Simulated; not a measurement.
**Bands by layer and vacuum level of the (110) face of WSi2 (12-atom slab)**

Aim: the bands that angle-resolved photoemission would see on the (110) face of WSi2 (12-atom slab), and the vacuum level. Spin–orbit coupling is left out of the bands unless a step names it.

Calculated with an electronic-structure code; DFT, PBE, plane-wave PAW, scalar-relativistic; PAW set soft_1.

## Step 1: The structure

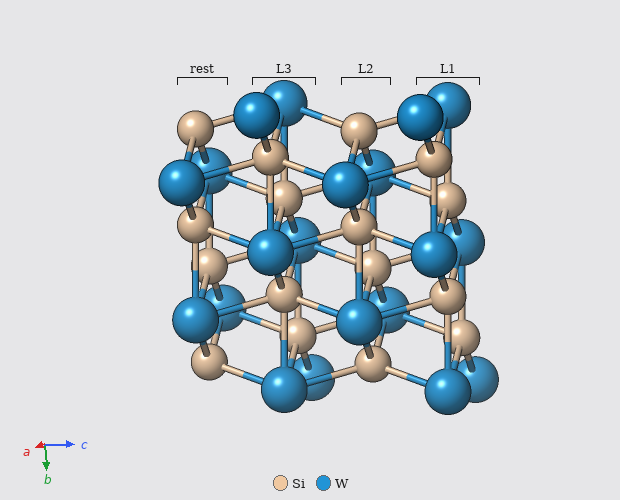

The starting structure, seen from the side, with the c axis across the page (silicon light orange, tungsten blue). 1×2×1 cells are drawn. Some periodic images of atoms are drawn too.

The cell holds 12 atoms: 8 Si and 4 W. Its edges and angles: a = 4.527 Å, b = 4.545 Å, c = 22.817 Å, α = 90.0°, β = 90.0°, γ = 120.1°. It derives from Si2W. How the cell was made: stoichiometric; both faces alike. Regions: L1, 3 atoms (2 Si and 1 W); L2, 3 atoms (1 W and 2 Si); L3, 3 atoms (2 Si and 1 W); rest, 3 atoms (2 Si and 1 W). Vacuum lies along c.

## Step 2: Relaxing the atoms

Levels and vacuum steps follow bond lengths, so the atoms are relaxed first. 6 atoms are held to stand for the bulk.

The input, input.yaml:

```yaml
crystal:
  lattice:
    - [4.5267083761, 0.0, 0.0]
    - [-2.2816823135, 3.930769225, 0.0]
    - [0.0, 0.0, 22.8174993201]
  atoms:
    - { symbol: Si, position: [0.3306, 0.6653, 0.649391904] }
    - { symbol: Si, position: [0.6694, 0.3347, 0.649391904] }
    - { symbol: W, position: [1.0, 1.0, 0.649391904] }
    - { symbol: W, position: [1.0, 0.5, 0.549797301] }
    - { symbol: Si, position: [0.3306, 0.1653, 0.549797301] }
    - { symbol: Si, position: [0.6694, 0.8347, 0.549797301] }
    - { symbol: Si, position: [0.3306, 0.6653, 0.450202699] }
    - { symbol: W, position: [1.0, 1.0, 0.450202699] }
    - { symbol: Si, position: [0.6694, 0.3347, 0.450202699] }
    - { symbol: Si, position: [0.3306, 0.1653, 0.350608096] }
    - { symbol: Si, position: [0.6694, 0.8347, 0.350608096] }
    - { symbol: W, position: [1.0, 0.5, 0.350608096] }
kpoints:
  mp_grid: { grid: [8, 8, 1] }
scf:
  occupations: { method: fermi_dirac, width: 0.05 }
  n_extra_bands: 11
hamiltonian:
  xc: pbe
  pseudopotentials: { kind: paw, paw: { folder: soft_1 } }
output:
  forces: true
  write_potential: true
  volumetric_format: []
relax:
  f_tol: 0.03
  max_steps: 45
  constraints: [{ sites: [3, 4, 5, 6, 7, 8] }]
```

Run with:

```bash
$ dft run input.yaml --threads 4 --pin off --max-ram 14336MiB --backend cpu --events-out ev --progress --plain --runs-dir out
```

Numbers of over 12 decimals in the logs are rounded to 6 here.

Output:

```text
scf.n_extra_bands = 11 over 44 filled bands (N_el = 88.0): the run solves 55 bands
Engine: dft, x86_64-unknown-linux-gnu
Pseudopotentials: kind: paw
Pseudopotential: Si, paw, valence charge 4, recommended cutoff 420 eV (normal), soft_1/Si.paw
Pseudopotential: W, paw, valence charge 14, recommended cutoff 420 eV (normal), soft_1/W.paw
Functional definition: PBE
  parameter kappa = 0.804
  parameter beta = 0.066725
  exchange = pbe_x(kappa = kappa, mu = beta*pi^2/3)
  correlation = pbe_c(beta = beta)
Crystal: 12 atoms, lattice volume = 406.002 Å³
Basis set: ecut = 420 eV, 7939 PW (Γ), exchange–correlation on 64×64×320 points (8 copies of the dense FFT grid, shifted against one another)
Bands: 55, of which v1, the nominal top of the filled ones, is band 44 counted from 1 (43 counted from 0)
Symmetry: 8 space group operations
Space group: Cmme (ITA 67), of the structure as read, at distance tolerance 7.4e-5 Å
k-points: 21 of 64
Non-local potential: Si, projectors of the file, l = 0: 2, l = 1: 2, l = 2: 1
Non-local potential: W, projectors of the file, l = 0: 3, l = 1: 2, l = 2: 2, l = 3: 1
PAW form: soft (Blöchl's): semilocal exchange-correlation on the pseudo side does not see the compensation charge
PAW one-centre angular grid: Si, 110 points (default); XC on 64 Gauss nodes
PAW one-centre angular grid: W, 590 points (default); XC on 64 Gauss nodes
Initial density: superposition of atomic densities (neutral atoms: chi_scale 0, normalization atom)
Initial wavefunctions: pseudopotential atomic-orbital guess
Functional: x = pbe(κ = 0.804, μ = 0.219515), c = pbe(β = 0.066725)
SCF iter   1: F=—  HF=-46631.838367 eV  |F-HF|=—  |Δ(HF+E_count)|=         —  Δρ=3.19e-2  dr2=1.60e1  ethr=3.10e-3  ⟨swp⟩=12.6  Hψ=7042  notcnv=0  defer=1
preconditioner: auto → LDOS  [metal: Δε(μ)=0.012 eV  Ē_g=6.970 eV  σ=0.050 eV  W_gap=0.06  n_scr=76 (ndim 8)  ℏωp=13.8 eV  f_vac=0.504  D(μ)=4.37/eV (n_scr^D=10)  β→1.0]
SCF iter   2: F=—  HF=-46629.862125 eV  |F-HF|=—  |Δ(HF+E_count)|=    1.98e0  Δρ=2.01e-2  dr2=6.54e0  ethr=3.10e-3  ⟨swp⟩=4.9  Hψ=3160  notcnv=0  defer=41
SCF iter   3: F=—  HF=-46629.054830 eV  |F-HF|=—  |Δ(HF+E_count)|=   8.07e-1  Δρ=5.56e-3  dr2=7.53e-1  ethr=3.10e-3  ⟨swp⟩=3.9  Hψ=2570  notcnv=0  defer=39
SCF iter   4: F=—  HF=-46628.916477 eV  |F-HF|=—  |Δ(HF+E_count)|=   1.38e-1  Δρ=1.75e-3  dr2=1.10e-1  ethr=8.56e-4  ⟨swp⟩=3.2  Hψ=2292  notcnv=0  defer=44
SCF iter   5: F=—  HF=-46628.908087 eV  |F-HF|=—  |Δ(HF+E_count)|=   8.39e-3  Δρ=7.25e-4  dr2=9.18e-3  ethr=1.25e-4  ⟨swp⟩=2.6  Hψ=1709  notcnv=0  defer=44
SCF iter   6: F=—  HF=-46628.908607 eV  |F-HF|=—  |Δ(HF+E_count)|=   5.20e-4  Δρ=2.69e-4  dr2=5.01e-4  ethr=1.04e-5  ⟨swp⟩=2.4  Hψ=1778  notcnv=0  defer=44
SCF iter   7: F=—  HF=-46628.908736 eV  |F-HF|=—  |Δ(HF+E_count)|=   1.29e-4  Δρ=8.30e-5  dr2=4.50e-5  ethr=5.70e-7  ⟨swp⟩=3.4  Hψ=2378  notcnv=0  defer=44
SCF iter   8: F=-46628.908764 eV  HF=-46628.908762 eV  |F-HF|=2.76e-6  |Δ(HF+E_count)|=   2.53e-5  Δρ=2.72e-5  dr2=5.90e-6  ethr=2.56e-8  ⟨swp⟩=15.3  Hψ=12403  notcnv=0
SCF 1 converged in 8 iterations: F = -46628.908764 eV  dr2 = 5.90e-6
  greatest PAW one-centre occupation: 0.999 electrons in one spin orbital (limit 2), on the W atom at site 7 (counted from 0), in its partial waves of l = 0
relax step   1: F+E_penalty+E_count = -46628.90876449 eV  Δ(F+E_penalty+E_count) = +0.000e0 eV  max|allowed force component| = 1.810e0 eV/Å  Δτ_max = 0.0000 Å  (8 SCF iters, dr2 threshold 2.25e-5 eV, accepted)
Initial density: handed on by an earlier stage of this run
Initial wavefunctions: those handed on with the density
iter 1 solved again at ethr=5.90e-4 eV; its pass at ethr=3.10e-3 eV (dr2=5.19e-1 eV) is discarded
SCF iter   1: F=—  HF=-46629.209551 eV  |F-HF|=—  |Δ(HF+E_count)|=         —  Δρ=9.43e-3  dr2=5.14e-1  ethr=5.90e-4  ⟨swp⟩=2.2  Hψ=5543  notcnv=0  defer=41
preconditioner: auto → LDOS  [metal: Δε(μ)=0.030 eV  Ē_g=6.766 eV  σ=0.050 eV  W_gap=0.15  n_scr=76 (ndim 8)  ℏωp=13.8 eV  f_vac=0.522  D(μ)=4.92/eV (n_scr^D=10)  β→1.0]
SCF iter   2: F=—  HF=-46629.208607 eV  |F-HF|=—  |Δ(HF+E_count)|=   9.44e-4  Δρ=4.98e-3  dr2=5.90e-1  ethr=5.84e-4  ⟨swp⟩=4.3  Hψ=2563  notcnv=0  defer=43
SCF iter   3: F=—  HF=-46629.114064 eV  |F-HF|=—  |Δ(HF+E_count)|=   9.45e-2  Δρ=1.28e-3  dr2=1.03e-2  ethr=5.84e-4  ⟨swp⟩=3.4  Hψ=2060  notcnv=0  defer=45
SCF iter   4: F=—  HF=-46629.114201 eV  |F-HF|=—  |Δ(HF+E_count)|=   1.37e-4  Δρ=5.56e-4  dr2=4.15e-3  ethr=1.17e-5  ⟨swp⟩=3.0  Hψ=2559  notcnv=0  defer=48
SCF iter   5: F=—  HF=-46629.113517 eV  |F-HF|=—  |Δ(HF+E_count)|=   6.85e-4  Δρ=1.63e-4  dr2=5.28e-4  ethr=4.71e-6  ⟨swp⟩=2.1  Hψ=1691  notcnv=0  defer=48
SCF iter   6: F=-46629.113579 eV  HF=-46629.113570 eV  |F-HF|=9.34e-6  |Δ(HF+E_count)|=   5.30e-5  Δρ=4.45e-5  dr2=1.10e-5  ethr=1.14e-7  ⟨swp⟩=13.6  Hψ=12439  notcnv=0
SCF 2 converged in 6 iterations: F = -46629.113579 eV  dr2 = 1.10e-5
relax step   2: F+E_penalty+E_count = -46629.11357910 eV  Δ(F+E_penalty+E_count) = -2.048e-1 eV  max|allowed force component| = 1.450e0 eV/Å  Δτ_max = 0.1951 Å  (6 SCF iters, dr2 threshold 1.00e-4 eV, accepted)
SCF iter   1: F=—  HF=-46629.249466 eV  |F-HF|=—  |Δ(HF+E_count)|=         —  Δρ=3.45e-3  dr2=1.31e-1  ethr=7.31e-4  ⟨swp⟩=5.2  Hψ=2703  notcnv=0  defer=42
preconditioner: auto → LDOS  [metal: Δε(μ)=0.043 eV  Ē_g=6.659 eV  σ=0.050 eV  W_gap=0.21  n_scr=76 (ndim 8)  ℏωp=13.8 eV  f_vac=0.516  D(μ)=5.03/eV (n_scr^D=10)  β→1.0]
SCF iter   2: F=—  HF=-46629.248999 eV  |F-HF|=—  |Δ(HF+E_count)|=   4.67e-4  Δρ=2.37e-3  dr2=1.23e-1  ethr=1.49e-4  ⟨swp⟩=3.6  Hψ=2658  notcnv=0  defer=42
SCF iter   3: F=—  HF=-46629.227566 eV  |F-HF|=—  |Δ(HF+E_count)|=   2.14e-2  Δρ=5.17e-4  dr2=2.34e-3  ethr=1.39e-4  ⟨swp⟩=2.4  Hψ=1827  notcnv=0  defer=42
SCF iter   4: F=—  HF=-46629.227242 eV  |F-HF|=—  |Δ(HF+E_count)|=   3.24e-4  Δρ=1.65e-4  dr2=2.94e-4  ethr=2.66e-6  ⟨swp⟩=3.1  Hψ=2460  notcnv=0  defer=42
SCF iter   5: F=-46629.227248 eV  HF=-46629.227237 eV  |F-HF|=1.08e-5  |Δ(HF+E_count)|=   4.88e-6  Δρ=4.49e-5  dr2=1.13e-5  ethr=1.14e-7  ⟨swp⟩=13.2  Hψ=12170  notcnv=0
SCF 3 converged in 5 iterations: F = -46629.227248 eV  dr2 = 1.13e-5
relax step   3: F+E_penalty+E_count = -46629.22724780 eV  Δ(F+E_penalty+E_count) = -1.137e-1 eV  max|allowed force component| = 1.125e-1 eV/Å  Δτ_max = 0.0704 Å  (5 SCF iters, dr2 threshold 1.00e-4 eV, accepted)
[...]
relax step   4: F+E_penalty+E_count = -46629.23188040 eV  Δ(F+E_penalty+E_count) = -4.633e-3 eV  max|allowed force component| = 4.322e-2 eV/Å  Δτ_max = 0.0134 Å  (6 SCF iters, accepted)
SCF iter   1: F=—  HF=-46629.232382 eV  |F-HF|=—  |Δ(HF+E_count)|=         —  Δρ=2.68e-4  dr2=5.67e-4  ethr=1.12e-5  ⟨swp⟩=2.0  Hψ=2195  notcnv=0  defer=43
preconditioner: auto → LDOS  [metal: Δε(μ)=0.048 eV  Ē_g=6.663 eV  σ=0.050 eV  W_gap=0.24  n_scr=76 (ndim 8)  ℏωp=13.8 eV  f_vac=0.515  D(μ)=5.07/eV (n_scr^D=10)  β→1.0]
SCF iter   2: F=—  HF=-46629.232328 eV  |F-HF|=—  |Δ(HF+E_count)|=   5.38e-5  Δρ=2.40e-4  dr2=5.81e-4  ethr=6.45e-7  ⟨swp⟩=3.0  Hψ=2422  notcnv=0  defer=43
SCF iter   3: F=—  HF=-46629.232185 eV  |F-HF|=—  |Δ(HF+E_count)|=   1.43e-4  Δρ=2.60e-5  dr2=8.66e-6  ethr=6.45e-7  ⟨swp⟩=2.0  Hψ=1664  notcnv=0  defer=43
SCF iter   4: F=—  HF=-46629.232379 eV  |F-HF|=—  |Δ(HF+E_count)|=   1.94e-4  Δρ=1.63e-5  dr2=3.61e-6  ethr=9.84e-9  ⟨swp⟩=3.0  Hψ=2422  notcnv=0  defer=43
SCF iter   5: F=—  HF=-46629.232378 eV  |F-HF|=—  |Δ(HF+E_count)|=   6.14e-7  Δρ=3.77e-6  dr2=1.34e-7  ethr=4.11e-9  ⟨swp⟩=2.0  Hψ=1625  notcnv=0  defer=43
SCF iter   6: F=-46629.232378 eV  HF=-46629.232378 eV  |F-HF|=5.55e-9  |Δ(HF+E_count)|=   3.94e-8  Δρ=9.95e-7  dr2=8.22e-9  ethr=1.14e-10  ⟨swp⟩=12.0  Hψ=9320  notcnv=0
SCF 5 converged in 6 iterations: F = -46629.232378 eV  dr2 = 8.22e-9
relax step   5: F+E_penalty+E_count = -46629.23237811 eV  Δ(F+E_penalty+E_count) = -4.977e-4 eV  max|allowed force component| = 2.828e-3 eV/Å  Δτ_max = 0.0051 Å  (6 SCF iters, accepted)
NSCF: frozen V_eff on 21 k-points
the band table was solved once a step of the walk had ended and its energy, with any forces and stress, was formed, with the checks that follow a solve (7179 applications of the Hamiltonian). They found nothing against the state; the energy, forces and stress were not computed again (output.eigenvalues in the input reference)
WARN: The output density's exchange-correlation potential varies sharply where the density is thin. Do not read a vacuum level from v_tot or v_xc, or from such a field of the output density. On a cell that repeats whose density bears no net charge and no dipole along the vacuum's axis use v_es (v_loc + v_h of the components); under efield.dipole_correction with no amplitude use v_es + v_field, which holds any externa [...]
SCF converged after 6 iterations
Free energy (F): -46629.232378 eV
Harris-Foulkes:  -46629.232378 eV  (|F-HF|=5.55e-9)
Internal energy: -46629.189423 eV  (E = F + TS)
E sigma→0 (E₀):  -46629.210901 eV
Entropy (-TS):   -0.042955 eV (-3.580 meV/atom)
Fermi energy:    3.941294 eV
--- Per-component energies (eV) ---
  E_band       = -1397.618392
  E_kinetic    = 2035.850968
  E_local      = -59717.627202  (includes V_loc(G=0)·N_el)
  E_nonlocal   = 73.522018
  E_hartree    = 29095.055323
  E_xc         = -1530.524473
  E_vxc        = -1318.784939  (∫ρ·V_xc dr)
  E_paw        = -38402.716383  (= ΣΔE_a)
  E_vpaw       = -660.700067  (= ΣTr[D̂ρ^β])
  E_aug_tail   = 0.000865  (compensation charges beyond the density's cutoff)
  E_ewald      = 21817.249461
  E_smearing   = -0.042955  (= −TS)
  E_closure    = 0.000000  (closes the sum)
  Σ components = -46629.232378   (vs F -46629.232378, Δ=0.00e0)
--- Forces (eV/Å), atoms counted from 1 ---
  atom   1  Si     0.00228451     0.00132608     0.00282752
  atom   2  Si    -0.00228451    -0.00132608     0.00282752
  atom   3  W      0.00000000    -0.00000000    -0.00260102
  atom   4  W      0.00000000     0.00000000    -0.20309788
  atom   5  Si     0.13008554     0.07551038     0.23376104
  atom   6  Si    -0.13008554    -0.07551038     0.23376104
  atom   7  Si     0.13008554     0.07551038    -0.23376104
  atom   8  W      0.00000000     0.00000000     0.20309788
  atom   9  Si    -0.13008554    -0.07551038    -0.23376104
  atom  10  Si     0.00228451     0.00132608    -0.00282752
  atom  11  Si    -0.00228451    -0.00132608    -0.00282752
  atom  12  W      0.00000000     0.00000000     0.00260102
  max |Σ_I F_I| component: 1.67e-16 eV/Å
--- Band table (eV; the first three rows and the last of 21) ---
  k-point 0: bands = [... 40 lower, 2.8955, 4.1125, 4.1893, 4.2167, 4.3789, 4.5685, 4.5922, 4.6540, ... 7 higher]
  k-point 1: bands = [... 40 lower, 3.0382, 3.5985, 3.7284, 4.1318, 4.1347, 4.2818, 4.3477, 4.5444, ... 7 higher]
  k-point 2: bands = [... 40 lower, 2.8500, 2.9830, 3.5734, 3.6131, 3.7219, 4.1049, 4.5066, 4.8381, ... 7 higher]
  k-point 20: bands = [... 40 lower, 3.1705, 3.2998, 3.6375, 3.9611, 4.0261, 4.3150, 4.9423, 5.5437, ... 7 higher]
--- Relaxed structure (5 steps of the walk, 5 accepted, 0 SCFs on fresh bases) ---
  F+E_penalty+E_count = -46629.23237811 eV   max|allowed force component| = 2.828e-3 eV/Å
  atoms:
    - { symbol: Si, position: [0.323019, 0.661509, 0.652753] }
    - { symbol: Si, position: [0.676981, 0.338491, 0.652753] }
    - { symbol: W, position: [1.0, 1.000000, 0.644284] }
    - { symbol: W, position: [1.0, 0.5, 0.549797301] }
    - { symbol: Si, position: [0.3306, 0.1653, 0.549797301] }
    - { symbol: Si, position: [0.6694, 0.834700, 0.549797301] }
    - { symbol: Si, position: [0.330600, 0.665300, 0.450203] }
    - { symbol: W, position: [1.0, 1.000000, 0.450203] }
    - { symbol: Si, position: [0.6694, 0.3347, 0.450203] }
    - { symbol: Si, position: [0.323019, 0.161509, 0.347247] }
    - { symbol: Si, position: [0.676981, 0.838491, 0.347247] }
    - { symbol: W, position: [1.0, 0.5, 0.355716] }
```

The job ended after 95 s (4 threads of Intel Xeon at 2.50GHz (Skylake/Cascade Lake), shared host; peak memory 1.1 GiB).

Step by step:

```
step  energy less that of the first step (eV)  largest force component (eV/Å)
   1                                   0.0000                          1.8100
   2                                  -0.2048                          1.4502
   3                                  -0.3185                          0.1125
   4                                  -0.3231                          0.0432
   5                                  -0.3236                          0.0028
```

Forces are held to the 8 operations that the run works with; a distortion that breaks them can't arise in this run.

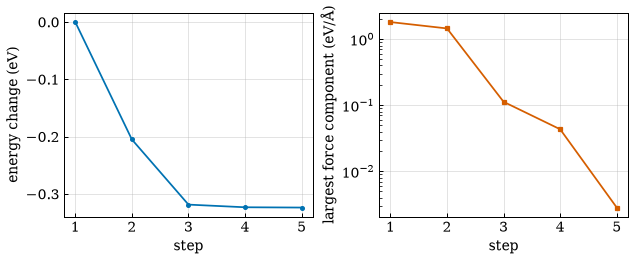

Energy and largest force along the relaxation.

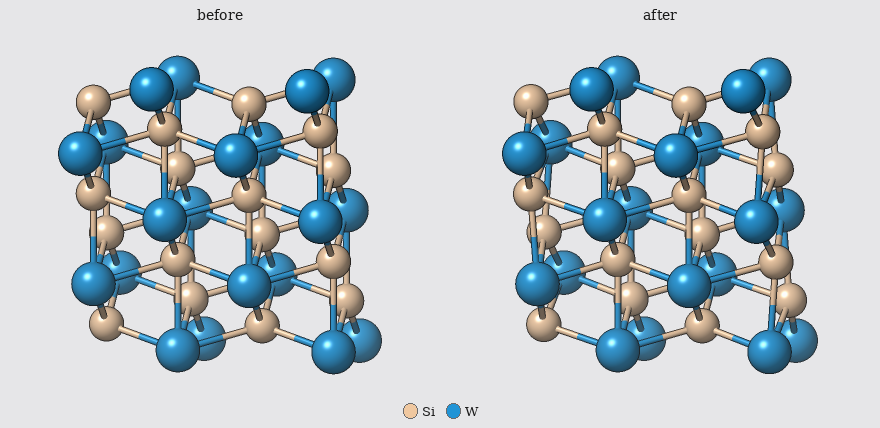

Before and after, at one scale.

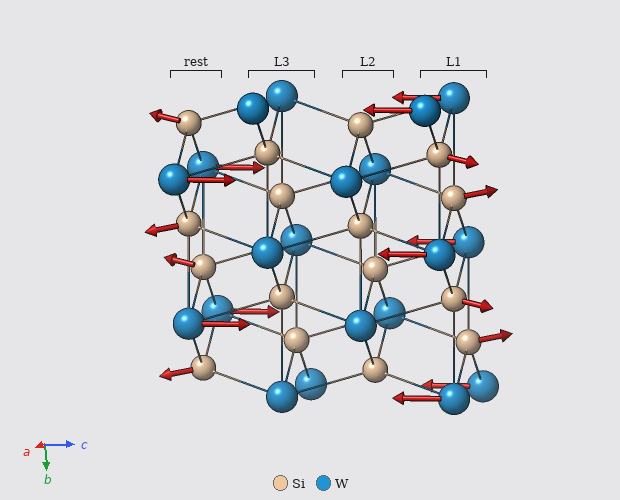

Displacements in the relaxation, exaggerated; the longest in the cell stands for 0.12 Å. 1×2×1 cells are drawn. Some periodic images of atoms are drawn too.

The atoms that moved most (Å):

```
atom      dx      dy      dz  length
  W3   0.000   0.000  -0.117   0.117
 W12   0.000   0.000   0.117   0.117
Si11   0.026   0.015  -0.077   0.082
Si10  -0.026  -0.015  -0.077   0.082
 Si1  -0.026  -0.015   0.077   0.082
 Si2   0.026   0.015   0.077   0.082
```

Numbers from this step:

| Quantity | Value |
| --- | --- |
| free energy | -46629.2324 eV |
| energy at zero smearing | -46629.2109 eV |
| smearing term TS | 0.04295 eV |
| Fermi energy | 3.941 eV |
| symmetry operations | 8 |
| work function, upper face | 4.319 eV |
| work function, lower face | 4.319 eV |

The relaxation ends 27 meV an atom lower, with a largest force component of 0.0028 eV/Å on the free atoms.

(Part 1 of 4 ends here.)

[Logs are printed without paths, hosts, clocks, repeated set-up lines and the standing remarks that a program may print on its own settings, such as how far it seeks lower states.]

[Hosts, paths, dates, database ids (printed as entryN), source tags and the programs' standing remarks are cut or masked in the printed files.]

[Maps of the electrostatic potential energy from the program leave out the sawtooth potential of an applied field or a dipole correction, so their vacuum need not be flat; work functions include it.]
